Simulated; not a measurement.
**SnS (Pnma): spin-orbit coupling beyond the local functionals**

Wanted: gaps of SnS (Pnma) with and without spin-orbit coupling, with cost.

Main program and level: unnamed code; density functionals with and without spin-orbit coupling, plane waves, PAW.

**Experimental background.**

- Gap 1.39 eV: fundamental direct gap E0 on the Gamma-X line (zigzag direction), approximate; spectroscopic ellipsometry; 27 K; bulk crystal (single crystal, temperature-gradient growth) (“Anisotropic Behavior of Excitons in Single Crystal alpha-SnS”, 2020, arxiv:2007.03449).

- Gap 1.05 eV: indirect optical gap; diffuse reflectance UV-Vis spectroscopy; ceramic (sintered textured pellet) (“Topotactic anion-exchange in thermoelectric nanostructured layered tin chalcogenides with reduced selenium content”, 2018, pmc:5939836).

- Gap 1.28 eV: direct optical gap for light polarized along zigzag (x), Gamma-X valley, Tauc plot; polarized reflection/transmission, direct Tauc plot; 300 K; bulk crystal (“Accessing valley degree of freedom in bulk Tin(II) sulfide at room temperature”, 2018, pmc:5899090).

- Gap 1.07 eV: experimental band gap of bulk SnS, quoted; ceramic (bulk SnS from earlier work) (quoted in “Enhanced Thermoelectric Performance of Tin(II) Sulfide Thin Films Prepared by Aerosol Assisted Chemical Vapor Deposition”, 2023, pmc:10131136).

- Gap 1.09 eV: fundamental indirect gap at room temperature; optical absorption; 300 K; bulk crystal (exfoliated Bridgman single crystal) (“Linear dichroism of the optical properties of SnS and SnSe van der Waals crystals”, 2024, arxiv:2409.17412).

This is a selection; 5 further reports are not listed.

Most raw output is cut from this account.

## Step 1: The starting structure

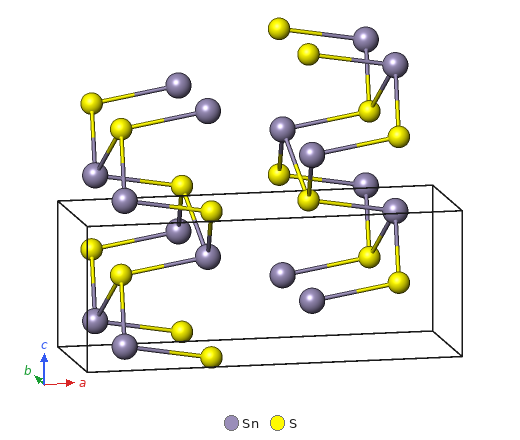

The cell as given, slightly off an axis (tin purple, sulfur yellow). 1×2×2 cells are drawn.

The cell and positions come from the Crystallography Open Database and are kept as given unless a step says otherwise. The default PAW set here is soft_2. Its files were made with PBE.

## Step 2: HSE06, 2×4×4 mesh

This step: DFT, HSE06, plane waves, PAW.

The input, input.yaml:

```yaml
crystal:
  lattice:
    - [11.2, 0.0, 0.0]
    - [0.0, 3.987, 0.0]
    - [0.0, 0.0, 4.334]
  atoms:
    - { symbol: Sn, position: [0.1194, 0.25, 0.1198] }
    - { symbol: Sn, position: [0.3806, 0.75, 0.6198] }
    - { symbol: Sn, position: [0.6194, 0.25, 0.3802] }
    - { symbol: Sn, position: [0.8806, 0.75, 0.8802] }
    - { symbol: S, position: [0.8508, 0.25, 0.4793] }
    - { symbol: S, position: [0.6492, 0.75, 0.9793] }
    - { symbol: S, position: [0.3508, 0.25, 0.0207] }
    - { symbol: S, position: [0.1492, 0.75, 0.5207] }
kpoints:
  mp_grid: { grid: [2, 4, 4] }
  band_path:
    path:
      - [0.0, 0.0, 0.0]
      - [0.5, 0.0, 0.0]
      - [0.5, 0.5, 0.0]
      - [0.0, 0.5, 0.0]
      - [0.0, 0.0, 0.5]
      - [0.5, 0.0, 0.5]
      - [0.5, 0.5, 0.5]
      - [0.0, 0.5, 0.5]
      - [0.0, 0.0, 0.45]
      - [0.0, 0.3333333333, 0.0]
      - [0.0, 0.3, 0.0]
    npoints: 1
hamiltonian:
  xc: hse06
scf:
  occupations: { method: fixed }
  n_extra_bands: 6
output:
  eigenvalues: true
```

On the command line:

```bash
> dft run input.yaml --threads 3 --pin off --max-ram 92160MiB --backend cuda --events-out ev --progress --plain --runs-dir out --devices 1 --max-vram 13GiB
```

Run time: 40 s. Hardware: 1 × NVIDIA H100 80GB HBM3 (shared by 6 runs) with 3 threads of AMD EPYC 7R13 (Zen 3), shared host; peak memory 1.5 GiB; 58 s of CPU time.

This step gave:

```
gap                     : 1.125 eV
valence top at          : k = (0.000, 0.000, 0.450)
conduction bottom at    : k = (0.000, 0.333, 0.000)
least direct gap        : 1.388 eV
exact-exchange fraction : 0.25
```

The gap is indirect, with the least direct gap 0.26 eV higher.

## Step 3: HSE06+SOC, 2×4×4 mesh

Spin-orbit coupling can split or shift the edges; a non-collinear run measures by how much.

This step: DFT, HSE06 with spin-orbit coupling, plane waves, PAW.

input.yaml, as its differences from that of step 2:

```diff
@@ -33,4 +33,7 @@
 scf:
-  occupations: { method: fixed }
-  n_extra_bands: 6
+  occupations: { method: fermi_dirac, width: 0.02 }
+  n_extra_bands: 12
+magnetization:
+  noncollinear: true
+  spin_orbit: true
 output:
```

Wall time 2.8 min (1 × NVIDIA H100 80GB HBM3 (shared by 6 runs) with 3 threads); peak memory 2.6 GiB; 6.4 min of CPU time.

Numbers from this step:

```
gap                     : 1.106 eV
valence top at          : k = (0.000, 0.000, 0.450)
conduction bottom at    : k = (0.000, 0.333, 0.000)
least direct gap        : 1.365 eV
exact-exchange fraction : 0.25
```

The gap stands −0.02 eV against HSE06.

## Step 4: Together

Times are wall times on 1 × NVIDIA H100 80GB HBM3 (shared by 6 runs) with 3 threads of AMD EPYC 7R13 (Zen 3), shared host, good to a factor of about two.

```csv
level,gap (eV),with coupling (eV),change (eV),time,with coupling
HSE06,1.12,1.11,−0.02,40 s,2.8 min
```

## Step 5: Results

```yaml
hse06: 1.12 eV
hse06_soc: 1.11 eV
```

In words: Spin-orbit coupling changes the gap by −0.02 eV and the least direct gap by −0.02 eV. Against experiment, by HSE06+SOC: the direct gap of 1.36 eV lies −0.03 eV from the measured 1.39 eV (direct, 27 K, 2020); the gap of 1.11 eV lies +0.06 eV from the measured 1.05 eV (indirect, 2018); the direct gap of 1.36 eV lies +0.08 eV from the measured 1.28 eV (direct, 300 K, 2018); the gap of 1.11 eV lies +0.04 eV from the measured 1.07 eV (kind not stated, quoted 2023); the gap of 1.11 eV lies +0.02 eV from the measured 1.09 eV (indirect, 300 K, 2024). An exciton line or allowed optical edge lies below the quasiparticle gap by the binding energy; a forbidden edge can push the onset above it. The lattice is static and excitons are left out.

[Paths, hosts, dates, memory and timing lines, banners, echoed tables and standing remarks are left out of the program output.]

[Logs are printed without paths, hosts, clocks, repeated set-up lines and the standing remarks that a program may print on its own settings, such as how far it seeks lower states.]

[Runs of the session that timed out or met a known fault of the program may be left out.]

[Cells called generated may have been cut or substituted from an entry of the Crystallography Open Database or the Materials Project.]

[Hosts, paths, dates, database ids (printed as entryN), source tags and the programs' standing remarks are cut or masked in the printed files.]
